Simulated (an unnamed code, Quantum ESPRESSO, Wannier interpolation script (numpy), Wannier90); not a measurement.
# Ta: cost and accuracy of the Hall conductivities, part 2 of 2

Aim: repeat the whole chain for Ta with tighter settings, and see what each step buys.

unnamed code; PBE, plane waves, spinors with spin–orbit coupling; Wannier interpolation.

So far. Step 8 (The state with spin–orbit coupling, the unnamed code): Against the run before, the free energy moves by -36 meV an atom.

**9. Overlaps and projections**

Level of this step: PBE plane-wave DFT on spinors with spin-orbit coupling, norm-conserving fully relativistic potentials; Wannier functions (unnamed code).

The Wannier step is made anew for this run.

Trial orbitals: Ta 6s, Ta 6p and Ta 5d (18 spinor functions). The windows are counted from the Fermi energy of the run before: outer to 36.2 eV above it, frozen to 4.0 eV.

input.yaml

```yaml
crystal:
  lattice:
    - [-1.65128, 1.65128, 1.65128]
    - [1.65128, -1.65128, 1.65128]
    - [1.65128, 1.65128, -1.65128]
  atoms:
    - { symbol: Ta, position: [0.0, 0.0, 0.0] }
kpoints:
  mp_grid: { grid: [11, 11, 11] }
scf:
  occupations: { method: fermi_dirac, width: 0.05 }
  n_extra_bands: 15
  max_iter: 120
hamiltonian:
  xc: pbe
  pseudopotentials: { kind: nc_fr }
magnetization:
  noncollinear: true
  spin_orbit: true
basis:
  ecutwfc: 790.0
checkpoint:
  read: ck
  post_process_only: true
output:
  wannier:
    kmesh: [7, 7, 7]
    projections:
      - { species: Ta, l: s, shell: 6 }
      - { species: Ta, l: p, shell: 6 }
      - { species: Ta, l: d, shell: 5 }
    seedname: w
    disentanglement: { window: [10.41, 54.64], frozen_window: [10.41, 22.43] }
```

Command:

```console
$ dft run input.yaml --threads 4 --pin off --max-ram 8192MiB --backend cpu --events-out ev --progress --plain --runs-dir out
```

Numbers of over 12 decimals in the logs are rounded to 6 here.

The program printed:

```text
Ta: the file doesn't list 6p, so it is added from the neutral free atom
[...]
Crystal: 1 atoms, lattice volume = 18.010 Å³
Basis set: ecut = 790 eV, 935 PW (Γ)
Bands: 28, of which v1, the nominal top of the filled ones, is band 13 counted from 1 (12 counted from 0)
Symmetry: 48 space group operations + 48 with time reversal
[...]
k-points: 56 of 1331
[...]
--- Band table (eV; the first three rows and the last of 56) ---
  k-point 0: bands = [... 9 lower, 10.5631, 19.0520, 19.0520, 19.0520, 19.0520, 19.4730, 19.4730, 22.5325, ... 11 higher]
  k-point 1: bands = [... 9 lower, 10.9273, 18.8913, 18.8913, 19.0768, 19.0768, 19.6503, 19.6503, 22.1779, ... 11 higher]
  k-point 2: bands = [... 9 lower, 11.9122, 18.3759, 18.3759, 18.7047, 18.7047, 20.6359, 20.6359, 21.8088, ... 11 higher]
  k-point 55: bands = [... 9 lower, 14.7576, 14.7987, 14.7987, 23.8006, 23.8006, 24.5113, 24.5113, 25.2388, ... 11 higher]
[key lines of the parts left out:]
Magnetization: |M| = 0.0000 μB,  M = (+0.0000, +0.0000, +0.0000) μB
Free energy (F): -1775.112836 eV
Fermi energy:    18.428490 eV
```

It took 36 s on 4 threads of Arm Neoverse N1, shared host; peak memory 1.2 GiB.

The run warns that some states missed the solver's threshold; the test on the path below shows whether that reached the model.

The run wrote the overlaps, projections and energies for the next step.

**10. Sums over the zone**

The script again builds its own model from the overlaps and sums it.

berry.in

```
seed = w
model = projections
fermi_energy = 18.42849
temperature = 300
threads = 4
electrons = 5
meshes = 42 42 42  91 91 91  133 133 133
reduce_mesh = true
outer_window = 10.41 54.37
frozen_window = 10.41 22.43
subspace_iterations = 15
spread_steps = 150
start = atomic
l_leaves_out = 2  # p shells of the metals
broadening = 0.1
bands_file = bands.tsv
path = 0 0 0  0.5 -0.5 0.5  0 0 0.5  0 0 0  0.25 0.25 0.25  0.5 -0.5 0.5
check_window = 1.5
```

Command:

```console
$ python berry.py berry.in
```

The program printed:

```text
Wannier interpolation of Berry-phase quantities

 bands 44, functions 18, k-points 343 (7 7 7), neighbours 12
 states in the outer window: 30 to 34; frozen: 4 to 10
 subspace: Omega_I = 19.4483 A^2 after 15 iterations; least singular value of the projections 3.34e-02; spread descent 45 steps; share on the trial orbitals 0.9879
 total spread 32.0880 A^2
   n      centre (A)                     spread (A^2)
   1    0.0000    0.0000    0.0000     1.9972
   2    0.0001    0.0000    0.0000     1.9972
   3    0.0000    0.0000    0.0000     2.6458
   4    0.0000    0.0000    0.0000     2.6458
   5    0.0001    0.0000    0.0000     2.6460
   6   -0.0001    0.0000    0.0000     2.6460
[...]
sums are averaged over 96 operations of the point group (48 with time reversal)
 Fermi level of the model for 5 electrons at 300 K: 18.4180 eV (-10 meV from the typed one)

 bands on the path within 1.5 eV of the Fermi level: miss against the run's own, r.m.s. 17.2 meV, largest 91 meV (484 levels)
 model ready after 27 s

 anomalous Hall conductivity at the Fermi level (S/cm)
   mesh            T = 0: yz          zx          xy    |  T: yz          zx          xy       seconds   points summed
   42   42   42          0.0         0.0         0.0  |         0.0         0.0         0.0      21.2     74088
   91   91   91          0.0         0.0         0.0  |         0.0         0.0         0.0       8.6     28812
  133  133  133          0.0         0.0         0.0  |         0.0         0.0         0.0      20.9     75460
 mesh 42 42 42: spin Hall z:xy x:yz y:zx    -125.1    -125.1    -125.1; orbital    4069.4    4069.4    4069.4; Nernst   0.000   0.000   0.000
 mesh 91 91 91: spin Hall z:xy x:yz y:zx    -124.8    -124.8    -124.8; orbital    4069.2    4069.2    4069.2; Nernst   0.000   0.000   0.000
 mesh 133 133 133: spin Hall z:xy x:yz y:zx    -125.1    -125.1    -125.1; orbital    4069.2    4069.2    4069.2; Nernst   0.000   0.000   0.000
 largest part removed by the averaging on the shifted mesh 42 42 42 (noise of model and mesh): ahc 0, shc 8, ohc 6

 at the Fermi level, T = 300 K: states below 5.000, density of states 1.342 /eV a cell
[...]
plasma energies xx yy zz (eV):    8.669    8.669    8.669
[...]
spin Hall conductivity ((hbar/e) S/cm); rows current, columns field
   x         0.0        0.0        0.0
             0.0        0.0     -125.1
             0.0      125.1        0.0
   y         0.0        0.0      125.1
             0.0        0.0        0.0
          -125.1        0.0        0.0
   z         0.0     -125.1        0.0
           125.1        0.0        0.0
             0.0        0.0        0.0
 orbital (atom-centred) Hall conductivity ((hbar/e) S/cm); rows current, columns field
   x         0.0        0.0        0.0
             0.0        0.0     4069.2
             0.0    -4069.2        0.0
   y         0.0        0.0    -4069.2
             0.0        0.0        0.0
          4069.2        0.0        0.0
   z         0.0     4069.2        0.0
         -4069.2        0.0        0.0
             0.0        0.0        0.0
[...]
done after 78 s
```

Wall time 78 s (4 threads); peak memory 0.63 GiB; 4 min of CPU time.

The model follows the run's bands within 1.5 eV of the Fermi energy to 17 meV r.m.s. and 91 meV at worst, inside the 50 and 400 meV that were set as limits.

On the meshes from coarse to fine the spin Hall component z:xy at 300 K reads -125, -125 and -125 (hbar/e) S/cm. The last step changes it by under 1 %, so at the Fermi energy the sum has settled for this model.

**11. Side by side**

```tsv
run	spin Hall conductivity ((hbar/e) S/cm)	miss along the path near the Fermi energy, r.m.s. (eV)	core-minutes
630 eV, SCF 9×9×9, Wannier 6×6×6	-134	0.0156	–
790 eV, SCF 11×11×11, Wannier 7×7×7	-125	0.0172	8.2
```

The runs together, line z:xy. Table of spin Hall conductivity, z:xy by shift of the Fermi energy, zero at the neutral filling; values in (hbar/e) S/cm:

```tsv
shift of the Fermi energy (eV)	630 eV, SCF 9×9×9, Wannier 6×6×6	790 eV, SCF 11×11×11, Wannier 7×7×7
-1.4	495	502
-1.2	54.5	80.5
-1.0	-263	-241
-0.8	-300	-287
-0.6	-414	-419
-0.4	-357	-352
-0.2	-126	-118
0.0	-134	-125
0.2	-206	-206
0.4	-365	-370
0.6	-663	-672
0.8	-916	-925
1.0	-1048	-1058
1.2	-1024	-1038
1.4	-958	-972
```

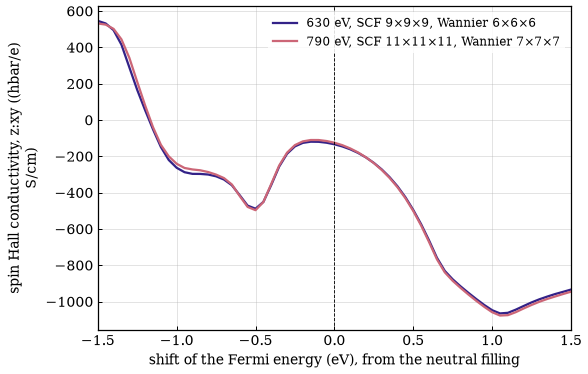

Spin Hall conductivity, z:xy against shift of the Fermi energy.

**12. Summary of results**

```json
{
 "spin Hall conductivity z:xy, 630 eV, SCF 9×9×9, Wannier 6×6×6": "-134 (hbar/e) S/cm",
 "spin Hall conductivity z:xy, 790 eV, SCF 11×11×11, Wannier 7×7×7": "-125 (hbar/e) S/cm"
}
```

What this shows: Runs whose values don't stand are left out. From the first to the last of the runs compared the spin Hall conductivity goes from -134 to -125 (hbar/e) S/cm; the last two runs agree within 8 %. The key l_leaves_out is set in some of the runs alone, so the orbital Hall values in their logs rest on different operators. Only the intrinsic part is computed; wherever there are carriers, scattering adds side-jump and skew parts of either sign.

[Logs and program files are shortened in this print: banners, set-up blocks, solver, clock and traceback lines can be left out without a mark of their own.]

[Logs are printed without paths, hosts, clocks, repeated set-up lines and the standing remarks that a program may print on its own settings, such as how far it seeks lower states.]

[Hosts, paths, dates, database ids (printed as entryN), source tags and the programs' standing remarks are cut or masked in the printed files.]

[Where a cell is said to come from a database of computed structures, the database is the Materials Project.]

[Lattice constants of own cells that a recipe calls measured were typed without a cited source.]

[This study's Quantum ESPRESSO runs used version 7.5.]
